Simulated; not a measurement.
# V_C (−2) in a 54-atom cell of SiC (F-43m)

Wanted: the geometry of V_C at charge −2 in SiC (F-43m), and the states that it brings. We take a cell of 54 host atoms with 1 C taken out.

Method: plane-wave PAW DFT, r2SCAN and PBEsol; relaxation and single points of a defect supercell at fixed charge in a uniform background.

### 1. The structure

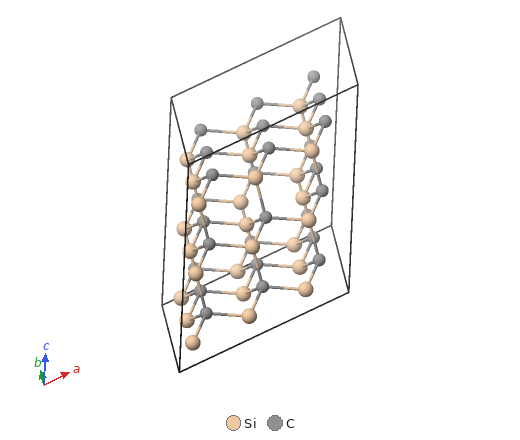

Start, viewed slightly off an axis; silicon light orange, carbon grey.

The cell holds 53 atoms: 27 Si and 26 C. Cell: a = 9.242 Å, b = 9.242 Å, c = 9.242 Å, α = 60.0°, β = 60.0°, γ = 60.0°. It derives from SiC (space group F-43m). Nearest the centre at fractional (0.417, 0.417, 0.417): Si28 at 1.89 Å, Si32 at 1.89 Å, Si44 at 1.89 Å, Si27 at 1.89 Å, C45 at 3.08 Å, C33 at 3.08 Å, C43 at 3.08 Å, C16 at 3.08 Å. The cell carries charge −2.

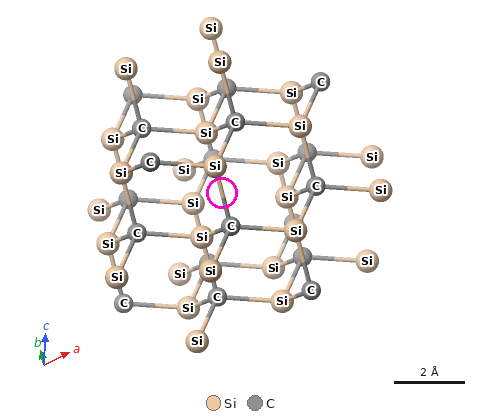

The atoms within 5 Å of the centre. A ring marks the centre wherever it is empty.

Screening for the image-charge correction: ε∞ = 7.06, ε0 = 10.43, computed on the host (DFPT, PBEsol, on the r2SCAN cell), and a cell off the functional's own equilibrium shifts the ionic part.

The cell's shortest repeat is 9.2 Å.

### 2. Relaxing the atoms, r2SCAN

Each atom starts 0.05 Å or so off its site in a random direction: a symmetric start keeps its symmetry, and would miss off-centre moves and Jahn–Teller distortions. Forces are taken on a 2×2×2 shifted mesh. The cell holds 2 electrons more than the neutral one, with a uniform background that keeps it neutral on the whole.

The input, qm2.relax/input.yaml:

```yaml
crystal:
  lattice:
    - [0.0, 6.53488873, 6.53488873]
    - [6.53488873, 0.0, 6.53488873]
    - [6.53488873, 6.53488873, 0.0]
  atoms:
    - { symbol: Si, position: [0.0, 0.0, 0.0] }
    - { symbol: C, position: [0.08333333, 0.08333333, 0.08333333] }
    - { symbol: Si, position: [0.0, 0.0, 0.33333333] }
    - { symbol: C, position: [0.08333333, 0.08333333, 0.41666667] }
    - { symbol: Si, position: [0.0, 0.0, 0.66666667] }
    - { symbol: C, position: [0.08333333, 0.08333333, 0.75] }
    - { symbol: Si, position: [0.0, 0.33333333, 0.0] }
    - { symbol: C, position: [0.08333333, 0.41666667, 0.08333333] }
    - { symbol: Si, position: [0.0, 0.33333333, 0.33333333] }
    - { symbol: C, position: [0.08333333, 0.41666667, 0.41666667] }
    - { symbol: Si, position: [0.0, 0.33333333, 0.66666667] }
    - { symbol: C, position: [0.08333333, 0.41666667, 0.75] }
    - { symbol: Si, position: [0.0, 0.66666667, 0.0] }
    - { symbol: C, position: [0.08333333, 0.75, 0.08333333] }
    - { symbol: Si, position: [0.0, 0.66666667, 0.33333333] }
    - { symbol: C, position: [0.08333333, 0.75, 0.41666667] }
    - { symbol: Si, position: [0.0, 0.66666667, 0.66666667] }
    - { symbol: C, position: [0.08333333, 0.75, 0.75] }
    - { symbol: Si, position: [0.33333333, 0.0, 0.0] }
    - { symbol: C, position: [0.41666667, 0.08333333, 0.08333333] }
    - { symbol: Si, position: [0.33333333, 0.0, 0.33333333] }
    - { symbol: C, position: [0.41666667, 0.08333333, 0.41666667] }
    - { symbol: Si, position: [0.33333333, 0.0, 0.66666667] }
    - { symbol: C, position: [0.41666667, 0.08333333, 0.75] }
    - { symbol: Si, position: [0.33333333, 0.33333333, 0.0] }
    - { symbol: C, position: [0.41666667, 0.41666667, 0.08333333] }
    - { symbol: Si, position: [0.33333333, 0.33333333, 0.33333333] }
    - { symbol: Si, position: [0.33333333, 0.33333333, 0.66666667] }
    - { symbol: C, position: [0.41666667, 0.41666667, 0.75] }
    - { symbol: Si, position: [0.33333333, 0.66666667, 0.0] }
    - { symbol: C, position: [0.41666667, 0.75, 0.08333333] }
    - { symbol: Si, position: [0.33333333, 0.66666667, 0.33333333] }
    - { symbol: C, position: [0.41666667, 0.75, 0.41666667] }
    - { symbol: Si, position: [0.33333333, 0.66666667, 0.66666667] }
    - { symbol: C, position: [0.41666667, 0.75, 0.75] }
    - { symbol: Si, position: [0.66666667, 0.0, 0.0] }
    - { symbol: C, position: [0.75, 0.08333333, 0.08333333] }
    - { symbol: Si, position: [0.66666667, 0.0, 0.33333333] }
    - { symbol: C, position: [0.75, 0.08333333, 0.41666667] }
    - { symbol: Si, position: [0.66666667, 0.0, 0.66666667] }
    - { symbol: C, position: [0.75, 0.08333333, 0.75] }
    - { symbol: Si, position: [0.66666667, 0.33333333, 0.0] }
    - { symbol: C, position: [0.75, 0.41666667, 0.08333333] }
    - { symbol: Si, position: [0.66666667, 0.33333333, 0.33333333] }
    - { symbol: C, position: [0.75, 0.41666667, 0.41666667] }
    - { symbol: Si, position: [0.66666667, 0.33333333, 0.66666667] }
    - { symbol: C, position: [0.75, 0.41666667, 0.75] }
    - { symbol: Si, position: [0.66666667, 0.66666667, 0.0] }
    - { symbol: C, position: [0.75, 0.75, 0.08333333] }
    - { symbol: Si, position: [0.66666667, 0.66666667, 0.33333333] }
    - { symbol: C, position: [0.75, 0.75, 0.41666667] }
    - { symbol: Si, position: [0.66666667, 0.66666667, 0.66666667] }
    - { symbol: C, position: [0.75, 0.75, 0.75] }
  host:
    repeats: [3, 3, 3]
    atoms:
      - { symbol: Si, position: [0.0, 0.0, 0.0] }
      - { symbol: C, position: [0.25, 0.25, 0.25] }
total_charge: -2
basis:
  ecutwfc: 500
  xc_grid: 2
hamiltonian:
  xc: r2scan
  pseudopotentials: { kind: paw, paw: { folder: soft_1 } }
kpoints:
  mp_grid: { grid: [2, 2, 2], shift: [0.5, 0.5, 0.5] }
scf:
  occupations: { method: fixed }
  max_iter: 100
output:
  forces: true
  charged_corrections:
    epsilon: 7.06
    static_epsilon: 10.43
    defect_position: [0.416667, 0.416667, 0.416667]
relax:
  f_tol: 0.02
  max_steps: 80
  random_displacement: { amplitude: 0.05, seed: 210 }
checkpoint:
  write: "../qm2.relax.run"
  compress: false
  write_wavefunctions: true
  write_every: 100000
```

On the command line:

```bash
dft run input.yaml --threads 4 --pin off --max-ram 7536MiB --backend cpu --events-out ev --progress --plain --runs-dir out
```

Numbers of over 12 decimals in the logs are rounded to 6 here.

The program printed:

```text
[... repeated set-up lines and file paths are left out, and long positions are rounded to six places ...]
Engine: dft, x86_64-unknown-linux-gnu
Pseudopotentials: kind: paw
Pseudopotential: Si, paw, valence charge 4, recommended cutoff 500 eV (meta_gga), soft_1/Si.paw
Pseudopotential: C, paw, valence charge 4, recommended cutoff 500 eV (meta_gga), soft_1/C.paw
Functional definition: r2SCAN
  parameter k0 = 0.174
  parameter k1 = 0.065
  parameter a1 = 4.9479
  exchange = r2scan_x(k0 = k0, k1 = k1, a1 = a1)
  correlation = r2scan_c
Crystal: 53 atoms, lattice volume = 558.142 Å³
Basis set: ecut = 500 eV, 14163 PW (Γ), exchange–correlation on 144×144×144 points (8 copies of the dense FFT grid, shifted against one another)
Bands: 160, of which v1, the nominal top of the filled ones, is band 107 counted from 1 (106 counted from 0)
Symmetry: 1 space group operations
k-points: 4 of 8 (time reversal used)
Non-local potential: Si, projectors of the file, l = 0: 2, l = 1: 2, l = 2: 1
Non-local potential: C, projectors of the file, l = 0: 2, l = 1: 2, l = 2: 1
PAW form: soft (Blöchl's): semilocal exchange-correlation on the pseudo side does not see the compensation charge
PAW frozen core: Si, regenerated for the run's functional (the file was generated under x = pbe(κ = 0.804, μ = 0.219515), c = pbe(β = 0.066725))
PAW frozen core: C, regenerated for the run's functional (the file was generated under x = pbe(κ = 0.804, μ = 0.219515), c = pbe(β = 0.066725))
PAW one-centre angular grid: Si, 302 points (default); XC on 160 Gauss nodes
PAW one-centre angular grid: C, 302 points (default); XC on 219 of its mesh's 2255 points in the sphere
Initial density: superposition of atomic densities (chi_scale 0.1, normalization cell, long waves kept (reshape's long-wave potential 0.09 eV rms))
Initial wavefunctions: pseudopotential atomic-orbital guess
Functional: x = r2scan, c = r2scan; τ floored in thin density (d = 2e-4 eV/Å³)
SCF iter   1: F=—  HF=-23809.396562 eV  |F-HF|=—  |Δ(HF+E_count)|=         —  Δρ=1.25e-1  dr2=1.07e2  dr2_τ=1.31e1  ethr=3.10e-3  ⟨swp⟩=5.0  Hψ=2242  notcnv=0  defer=202
preconditioner: auto → Resta (q_TF=auto, 2.325 Å⁻¹)  ε∞=4.0  [insulator: Δε(μ)=0.005 eV  Ē_g=13.375 eV  n_scr=112 (ndim 8)  ℏωp=23.0 eV  f_vac=0.000  ε∞_Penn≈4.0]
SCF iter   2: F=—  HF=-23783.769349 eV  |F-HF|=—  |Δ(HF+E_count)|=    2.56e1  Δρ=4.65e-2  dr2=1.10e1  dr2_τ=1.22e0  ethr=3.10e-3  ⟨swp⟩=4.0  Hψ=1459  notcnv=0  defer=202
SCF iter   3: F=—  HF=-23784.405316 eV  |F-HF|=—  |Δ(HF+E_count)|=   6.36e-1  Δρ=1.82e-2  dr2=1.42e0  dr2_τ=4.09e-2  ethr=3.10e-3  ⟨swp⟩=2.5  Hψ=979  notcnv=0  defer=203
SCF iter   4: F=—  HF=-23784.732107 eV  |F-HF|=—  |Δ(HF+E_count)|=   3.27e-1  Δρ=5.70e-3  dr2=1.00e0  dr2_τ=1.08e-2  ethr=6.65e-4  ⟨swp⟩=3.0  Hψ=716  notcnv=0  defer=204
SCF iter   5: F=—  HF=-23784.607694 eV  |F-HF|=—  |Δ(HF+E_count)|=   1.24e-1  Δρ=1.25e-3  dr2=1.22e-2  dr2_τ=4.27e-4  ethr=4.69e-4  ⟨swp⟩=3.0  Hψ=700  notcnv=0  defer=204
SCF iter   6: F=—  HF=-23784.609379 eV  |F-HF|=—  |Δ(HF+E_count)|=   1.69e-3  Δρ=4.61e-4  dr2=3.91e-3  dr2_τ=6.29e-5  ethr=5.70e-6  ⟨swp⟩=3.0  Hψ=795  notcnv=0  defer=204
SCF iter   7: F=—  HF=-23784.608960 eV  |F-HF|=—  |Δ(HF+E_count)|=   4.19e-4  Δρ=1.92e-4  dr2=6.07e-4  dr2_τ=7.63e-6  ethr=1.83e-6  ⟨swp⟩=2.8  Hψ=804  notcnv=0  defer=204
SCF iter   8: F=—  HF=-23784.608927 eV  |F-HF|=—  |Δ(HF+E_count)|=   3.25e-5  Δρ=5.29e-5  dr2=2.69e-5  dr2_τ=5.28e-7  ethr=2.84e-7  ⟨swp⟩=2.8  Hψ=670  notcnv=0  defer=204
SCF iter   9: F=-23784.608926 eV  HF=-23784.608928 eV  |F-HF|=2.31e-6  |Δ(HF+E_count)|=   7.13e-7  Δρ=1.74e-5  dr2=3.60e-6  dr2_τ=1.02e-7  ethr=4.67e-9  ⟨swp⟩=5.0  Hψ=1966  notcnv=0
SCF 1 converged in 9 iterations: F = -23784.608926 eV  dr2 = 3.60e-6
  greatest PAW one-centre occupation: 0.669 electrons in one spin orbital (limit 2), on the C atom at site 42 (counted from 0), in its partial waves of l = 0
relax step   1: F+E_penalty+E_count = -23784.60892550 eV  Δ(F+E_penalty+E_count) = +0.000e0 eV  max|allowed force component| = 1.962e0 eV/Å  Δτ_max = 0.0000 Å  (9 SCF iters, dr2 threshold 1.00e-5 eV, accepted)
[... the SCF cycles and remarks between the steps are left out from here to the last step ...]
relax step   2: F+E_penalty+E_count = -23785.88054915 eV  Δ(F+E_penalty+E_count) = -1.272e0 eV  max|allowed force component| = 1.116e0 eV/Å  Δτ_max = 0.0908 Å  (6 SCF iters, dr2 threshold 1.00e-4 eV, accepted)
relax step   3: F+E_penalty+E_count = -23786.32726486 eV  Δ(F+E_penalty+E_count) = -4.467e-1 eV  max|allowed force component| = 3.406e-1 eV/Å  Δτ_max = 0.0736 Å  (6 SCF iters, dr2 threshold 7.79e-5 eV, accepted)
relax step   4: F+E_penalty+E_count = -23786.38377053 eV  Δ(F+E_penalty+E_count) = -5.651e-2 eV  max|allowed force component| = 3.189e-1 eV/Å  Δτ_max = 0.0368 Å  (5 SCF iters, dr2 threshold 1.08e-5 eV, accepted)
relax step   5: F+E_penalty+E_count = -23786.42207708 eV  Δ(F+E_penalty+E_count) = -3.831e-2 eV  max|allowed force component| = 2.657e-1 eV/Å  Δτ_max = 0.0718 Å  (5 SCF iters, dr2 threshold 9.47e-6 eV, accepted)
relax step   6: F+E_penalty+E_count = -23786.44862122 eV  Δ(F+E_penalty+E_count) = -2.654e-2 eV  max|allowed force component| = 3.271e-1 eV/Å  Δτ_max = 0.0716 Å  (5 SCF iters, dr2 threshold 4.90e-5 eV, accepted)
relax step   7: F+E_penalty+E_count = -23786.48751098 eV  Δ(F+E_penalty+E_count) = -3.889e-2 eV  max|allowed force component| = 3.543e-1 eV/Å  Δτ_max = 0.0604 Å  (5 SCF iters, dr2 threshold 7.43e-5 eV, accepted)
relax step   8: F+E_penalty+E_count = -23786.52727411 eV  Δ(F+E_penalty+E_count) = -3.976e-2 eV  max|allowed force component| = 2.983e-1 eV/Å  Δτ_max = 0.0681 Å  (5 SCF iters, dr2 threshold 1.00e-4 eV, accepted)
relax step   9: F+E_penalty+E_count = -23786.59094723 eV  Δ(F+E_penalty+E_count) = -6.367e-2 eV  max|allowed force component| = 4.976e-1 eV/Å  Δτ_max = 0.2000 Å  (6 SCF iters, dr2 threshold 6.31e-5 eV, accepted)
relax step  10: F+E_penalty+E_count = -23786.49936967 eV  Δ(F+E_penalty+E_count) = +9.158e-2 eV  max|allowed force component| = 1.017e0 eV/Å  Δτ_max = 0.1973 Å  (6 SCF iters, dr2 threshold 1.00e-4 eV, rejected (line search))
relax step  11: F+E_penalty+E_count = -23786.69615605 eV  Δ(F+E_penalty+E_count) = -1.052e-1 eV  max|allowed force component| = 1.399e-1 eV/Å  Δτ_max = 0.0986 Å  (7 SCF iters, accepted)
relax step  12: F+E_penalty+E_count = -23786.70844153 eV  Δ(F+E_penalty+E_count) = -1.229e-2 eV  max|allowed force component| = 5.492e-2 eV/Å  Δτ_max = 0.0356 Å  (5 SCF iters, dr2 threshold 1.55e-6 eV, accepted)
SCF iter   1: F=—  HF=-23786.709542 eV  |F-HF|=—  |Δ(HF+E_count)|=         —  Δρ=3.91e-4  dr2=9.31e-4  dr2_τ=5.33e-4  ethr=5.54e-6  ⟨swp⟩=5.0  Hψ=1258  notcnv=0  defer=204
SCF iter   2: F=—  HF=-23786.709560 eV  |F-HF|=—  |Δ(HF+E_count)|=   1.80e-5  Δρ=2.13e-4  dr2=2.34e-4  dr2_τ=1.66e-6  ethr=4.35e-7  ⟨swp⟩=2.8  Hψ=985  notcnv=0  defer=204
SCF iter   3: F=—  HF=-23786.709527 eV  |F-HF|=—  |Δ(HF+E_count)|=   3.31e-5  Δρ=3.79e-5  dr2=6.47e-6  dr2_τ=6.81e-7  ethr=1.09e-7  ⟨swp⟩=2.0  Hψ=785  notcnv=0  defer=192
SCF iter   4: F=—  HF=-23786.709314 eV  |F-HF|=—  |Δ(HF+E_count)|=   2.13e-4  Δρ=1.01e-5  dr2=4.49e-7  dr2_τ=3.14e-8  ethr=3.02e-9  ⟨swp⟩=2.0  Hψ=853  notcnv=0  defer=184
SCF iter   5: F=-23786.709315 eV  HF=-23786.709315 eV  |F-HF|=2.01e-8  |Δ(HF+E_count)|=   2.23e-7  Δρ=2.83e-6  dr2=5.04e-8  dr2_τ=7.23e-9  ethr=4.67e-11  ⟨swp⟩=5.0  Hψ=2208  notcnv=0
SCF 13 converged in 5 iterations: F = -23786.709315 eV  dr2 = 5.04e-8
relax step  13: F+E_penalty+E_count = -23786.70931450 eV  Δ(F+E_penalty+E_count) = -8.730e-4 eV  max|allowed force component| = 1.743e-2 eV/Å  Δτ_max = 0.0102 Å  (5 SCF iters, accepted)
NSCF: frozen V_eff on 4 k-points
the band table was solved once a step of the walk had ended and its energy, with any forces and stress, was formed, with the checks that follow a solve (3752 applications of the Hamiltonian). They found nothing against the state; [...]
iter 1 solved again at ethr=2.36e-11 eV; its pass at ethr=3.10e-3 eV (dr2=5.05e-8 eV) is discarded
SCF iter   1: F=—  HF=-23786.709315 eV  |F-HF|=—  |Δ(HF+E_count)|=         —  Δρ=2.83e-6  dr2=5.04e-8  dr2_τ=7.22e-9  ethr=2.36e-11  ⟨swp⟩=1.0  Hψ=1776  notcnv=0
SCF iter   2: F=-23786.709315 eV  HF=-23786.709315 eV  |F-HF|=3.58e-9  |Δ(HF+E_count)|=   2.69e-9  Δρ=1.15e-6  dr2=6.26e-9  dr2_τ=6.22e-10  ethr=2.35e-11  ⟨swp⟩=4.0  Hψ=1752  notcnv=0
SCF 14 converged in 2 iterations: F = -23786.709315 eV  dr2 = 6.26e-9
NSCF: frozen V_eff on 4 k-points
the band table was solved once a step of the walk had ended and its energy, with any forces and stress, was formed, with the checks that follow a solve (2429 applications of the Hamiltonian). They found nothing against the state; [...]
SCF converged after 2 iterations
Free energy (F): -23786.709315 eV
Harris-Foulkes:  -23786.709315 eV  (|F-HF|=3.58e-9)
Internal energy: -23786.709315 eV  (E = F + TS)
E sigma→0 (E₀):  -23786.709315 eV
Fermi energy:    11.077777 eV
--- Per-component energies (eV) ---
  E_band       = 674.574072
  E_kinetic    = 3545.191347
  E_local      = -2543.157240  (includes V_loc(G=0)·N_el)
  E_nonlocal   = 1171.842503
  E_hartree    = 870.498215
  E_xc         = -2708.394384
  E_vxc        = -3140.345940  (∫ρ·V_xc dr)
  E_paw        = -16637.089932  (= ΣΔE_a)
  E_vpaw       = -246.122526  (= ΣTr[D̂ρ^β])
  E_aug_tail   = 0.000396  (compensation charges beyond the density's cutoff)
  E_vtau       = 146.169264  (kinetic-family band-sum trace: ∫τ·v_τ [+ j·A + Jᵃ·Aᵃ] dr)
  E_ewald      = -7482.892405
  E_core_change = -2.707815  (= ΣΔE_core)
  E_smearing   = -0.000000  (= −TS)
  E_closure    = 0.000000  (closes the sum)
  E_deformation_potential = -35.718112  (in the stress; not in F)
  Σ components = -23786.709315   (vs F -23786.709315, Δ=0.00e0)
--- Forces (eV/Å), atoms counted from 1 ---
  atom   1  Si    -0.00334251     0.00073790    -0.00178137
  atom   2  C      0.00258079    -0.00196449     0.00367020
  [... 9 atoms left out ...]
  atom  12  C     -0.00398368     0.00177623     0.00407314
  [... 3 atoms left out ...]
  atom  16  C      0.00051362    -0.00804699     0.00572958
  [... 10 atoms left out ...]
  atom  27  Si     0.01274195    -0.01741318     0.00257203
  atom  28  Si     0.00246276    -0.00256622    -0.00636020
  atom  29  C     -0.00212107     0.00222573     0.00312889
  [... 2 atoms left out ...]
  atom  32  Si     0.00244485    -0.00155143    -0.00394651
  atom  33  C     -0.00488975     0.00355507     0.00158564
  [... 5 atoms left out ...]
  atom  39  C      0.00281861     0.00173205    -0.01248593
  [... 4 atoms left out ...]
  atom  44  Si    -0.00657190    -0.01217166     0.00307919
  atom  45  C      0.00218936    -0.00304913    -0.00013667
  [... 8 atoms left out ...]
  max |Σ_I F_I| component: 3.00e-3 eV/Å
--- Charged-cell corrections in eV (Makov–Payne, q = -2.000 e, ε = 10.430) ---
  F (periodic)     = -23786.709315  (uncorrected; the corrections below are reported, never added to it)
  E_corr1          = +0.968625  (monopole, q²α_M/2εL)
  F Makov-Payne    = -23785.740690  (F + E_corr1; no measured alignment; for a localised charge, not one spread in a band: unchecked)
  no potential alignment in this run, which stands beside a crystal: run the host's input off dft write-host-input, and read the two finished runs by dft place-levels (neither reads a slab, a wire or a sheet, whose cell leaves a vacuum)
--- Band table (eV) ---
  k-point 0: bands = ["-6.8158", "-5.7187", "-5.0746", "-5.0659", [... 152 left out ...] "17.7054", "17.7480", "17.8983", "18.0870"]
  k-point 1: bands = ["-6.4684", "-6.0739", "-5.7065", "-5.3513", [... 152 left out ...] "17.7578", "17.7896", "17.8743", "17.9381"]
  [... further k-points left out ...]
--- Relaxed structure (13 steps of the walk, 12 accepted, 0 SCFs on fresh bases) ---
  F+E_penalty+E_count = -23786.70931450 eV   max|allowed force component| = 1.743e-2 eV/Å
  atoms:
    - { symbol: Si, position: [-0.000894, -0.000238, 0.000497] }
    - { symbol: C, position: [0.079998, 0.083997, 0.084812] }
    [... 9 atoms left out ...]
    - { symbol: C, position: [0.092023, 0.413277, 0.746540] }
    [... 3 atoms left out ...]
    - { symbol: C, position: [0.092087, 0.745635, 0.414130] }
    [... 10 atoms left out ...]
    - { symbol: Si, position: [0.354038, 0.325720, 0.326619] }
    - { symbol: Si, position: [0.354641, 0.325014, 0.659865] }
    - { symbol: C, position: [0.417208, 0.416147, 0.755830] }
    [... 2 atoms left out ...]
    - { symbol: Si, position: [0.354629, 0.659116, 0.325709] }
    - { symbol: C, position: [0.417218, 0.755044, 0.416890] }
    [... 5 atoms left out ...]
    - { symbol: C, position: [0.742306, 0.084241, 0.419904] }
    [... 4 atoms left out ...]
    - { symbol: Si, position: [0.581753, 0.361223, 0.362131] }
    - { symbol: C, position: [0.741949, 0.419047, 0.419821] }
    [... 8 atoms left out ...]
```

It took 6 min on 4 threads of Intel Xeon Platinum 8175M at 2.50GHz (Skylake/Cascade Lake), shared host; peak memory 2.7 GiB.

[end of part 1 of 2]

[Logs are printed without paths, hosts, clocks, repeated set-up lines and the standing remarks that a program may print on its own settings, such as how far it seeks lower states.]

[Hosts, paths, dates, database ids (printed as entryN), source tags and the programs' standing remarks are cut or masked in the printed files.]

[A defect's name tells the site on which it was built; relaxed atoms can leave that site.]

[For some hosts the program warned that the k-mesh of the response run may be too coarse for force constants and the static dielectric constant; such warnings are not shown here.]
